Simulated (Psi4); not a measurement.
**HF (hydrogen fluoride): HF/3-21G**

Aim: the energy of HF (hydrogen fluoride). The job is set up through an ASE script.

The calculation is run with Psi4 1.11.

2 further runs of the same task are left out: 2 set aside as unsound or not needed.

**The experiment to reproduce.**

NIST CCCBDB quotes, for the gas: dipole moment 1.82 D.

The runs below are set against these values where they give the same quantity.

**1. The system as given**

The species is HF (2 atoms), meant as a singlet with charge 0. SMILES: `F`. The coordinates come from a PBE0-D4/def2-TZVP relaxation.

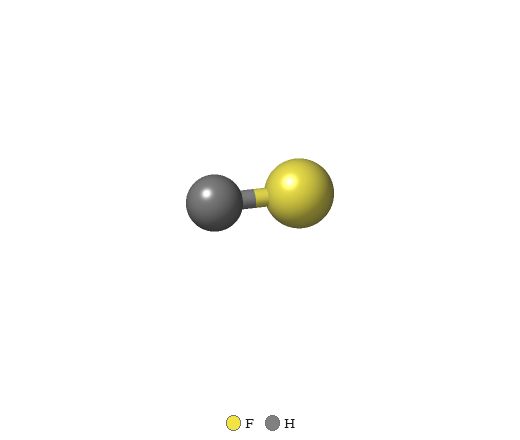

Viewed from a chosen angle; fluorine yellow, hydrogen grey.

**2. The energy at HF/3-21G**

fh_ase.py reads:

```python
import numpy as np
from ase.calculators.psi4 import Psi4
from ase import Atoms

atoms = Atoms(['F', 'H'], positions=[
    [-0.390000, 0.144600, -0.196400],
    [0.390000, -0.144600, 0.196400],
])
calc = Psi4(atoms=atoms, method='hf', basis='3-21G', memory='1600MB', num_threads=1, charge=0, multiplicity=1, label='psi4-calc')
calc.psi4.set_options({'puream': True, 'e_convergence': 1e-09, 'd_convergence': 1e-08, 'scf_type': 'pk'})
atoms.calc = calc

print(f'energy: {atoms.get_potential_energy():.6f} eV')
```

Run with:

```sh
python fh_ase.py
```

psi4-calc.dat:

```text
=> Loading Basis Set <=

    Name: 3-21G
    Role: ORBITAL
    Keyword: BASIS

         ---------------------------------------------------------
                                   SCF
                              RHF Reference
                        1 Threads,   1525 MiB Core
         ---------------------------------------------------------

  ==> Geometry <==

    Molecular point group: c1
    Full point group: C_inf_v

    Geometry (in Angstrom), charge = 0, multiplicity = 1:

       Center              X                  Y                   Z               Mass
    ------------   -----------------  -----------------  -----------------  -----------------
         F           -0.039292940052     0.014568613158    -0.019787521606    18.998403162730
         H            0.740707059948    -0.274631386842     0.373012478394     1.007825032230

  Running in c1 symmetry.

  Rotational constants: A = ************  B =     20.81232  C =     20.81232 [cm^-1]
  Rotational constants: A = ************  B = 623937.69066  C = 623937.69066 [MHz]
  Nuclear repulsion =    5.176952311050555

  Charge       = 0
  Multiplicity = 1
  Electrons    = 10
  Nalpha       = 5
  Nbeta        = 5

  ==> Algorithm <==

  SCF Algorithm Type is PK.
  DIIS enabled.
  MOM disabled.
  Fractional occupation disabled.
  Guess Type is SAD.
  Energy threshold   = 1.00e-09
  Density threshold  = 1.00e-08
  Integral threshold = 1.00e-12

  ==> Primary Basis <==

  Basis Set: 3-21G
    Blend: 3-21G
    Number of shells: 7
    Number of basis functions: 11
    Number of Cartesian functions: 11
    Spherical Harmonics?: true
    Max angular momentum: 1

  ==> Integral Setup <==

  Using in-core PK algorithm.
   Calculation information:
      Number of atoms:                   2
      Number of AO shells:               7
      Number of primitives:             12
      Number of atomic orbitals:        11
      Number of basis functions:        11

      Integral cutoff                 1.00e-12
      Number of threads:                 1

  Performing in-core PK
  Using 4422 doubles for integral storage.
  We computed 406 shell quartets total.
  Whereas there are 406 unique shell quartets.

  ==> DiskJK: Disk-Based J/K Matrices <==

    J tasked:                  Yes
    K tasked:                  Yes
    wK tasked:                  No
    Memory [MiB]:             1144
    Schwarz Cutoff:          1E-12

  Minimum eigenvalue in the overlap matrix is 1.5571155958E-01.
  Reciprocal condition number of the overlap matrix is 5.9798471783E-02.
    Using symmetric orthogonalization.

  ==> Pre-Iterations <==

  SCF Guess: Superposition of Atomic Densities via on-the-fly atomic UHF (no occupation information).

   -------------------------
    Irrep   Nso     Nmo
   -------------------------
     A         11      11
   -------------------------
    Total      11      11
   -------------------------

  ==> Iterations <==

                        Total Energy        Delta E     RMS |[F,P]|

   @RHF iter SAD:   -99.11207444434271   -9.91121e+01   0.00000e+00
   @RHF iter   1:   -99.42284473806160   -3.10770e-01   2.67592e-02 ADIIS/DIIS
   @RHF iter   2:   -99.45471633467827   -3.18716e-02   1.33936e-02 ADIIS/DIIS
   @RHF iter   3:   -99.45955714208512   -4.84081e-03   1.68584e-03 ADIIS/DIIS
   @RHF iter   4:   -99.45986597965491   -3.08838e-04   4.01212e-04 ADIIS/DIIS
   @RHF iter   5:   -99.45987951112193   -1.35315e-05   2.43625e-05 DIIS
   @RHF iter   6:   -99.45987958719773   -7.60758e-08   1.78668e-06 DIIS
   @RHF iter   7:   -99.45987958743538   -2.37648e-10   1.53056e-07 DIIS
   @RHF iter   8:   -99.45987958743757   -2.18847e-12   1.83264e-08 DIIS
   @RHF iter   9:   -99.45987958743761   -4.26326e-14   5.22827e-10 DIIS
  Energy and wave function converged.

  ==> Post-Iterations <==

    Orbital Energies [Eh]
    ---------------------

    Doubly Occupied:

       1A    -26.114285     2A     -1.552790     3A     -0.705126
       4A     -0.598713     5A     -0.598713

    Virtual:

       6A      0.268596     7A      1.224459     8A      2.233898
       9A      2.233898    10A      2.420547    11A      3.684904

    Final Occupation by Irrep:
              A
    DOCC [     5 ]
    NA   [     5 ]
    NB   [     5 ]

  @RHF Final Energy:   -99.45987958743761

   => Energetics <=

    Nuclear Repulsion Energy =              5.1769523110505551
    One-Electron Energy =                -150.1344110218774688
    Two-Electron Energy =                  45.4975791233893005
    Total Energy =                        -99.4598795874376265

Computation Completed

Properties will be evaluated at   0.000000,   0.000000,   0.000000 [a0]

Properties computed using the SCF density matrix

 Multipole Moments:

 ------------------------------------------------------------------------------------
     Multipole            Electronic (a.u.)      Nuclear  (a.u.)        Total (a.u.)
 ------------------------------------------------------------------------------------

 L = 1.  Multiply by 2.5417464519 to convert [e a0] to [Debye]
 Dipole X            :         -0.0116195            0.7314574            0.7198380
 Dipole Y            :          0.0043081           -0.2712019           -0.2668938
 Dipole Z            :         -0.0058514            0.3683545            0.3625030
 Magnitude           :                                                    0.8490038

 ------------------------------------------------------------------------------------

	total time  =          0 seconds =       0.00 minutes
```

The script printed:

```text
energy: -2706.441177 eV
```

Wall time 1.1 s (1 thread of INTEL XEON PLATINUM 8581C at 2.30GHz (Emerald Rapids), shared host); peak memory 0.19 GiB.

**3. Outcome**

At HF/3-21G:

| quantity | value |
| --- | --- |
| total energy | -99.45988 Eh |
| dipole moment | 2.16 D |
| HOMO energy | -16.29 eV |
| LUMO energy | 7.31 eV |
| HOMO–LUMO gap | 23.60 eV |

What this shows: The measured dipole moment is 1.82 D (NIST CCCBDB); the computed value is 0.34 D (19 %) too high.
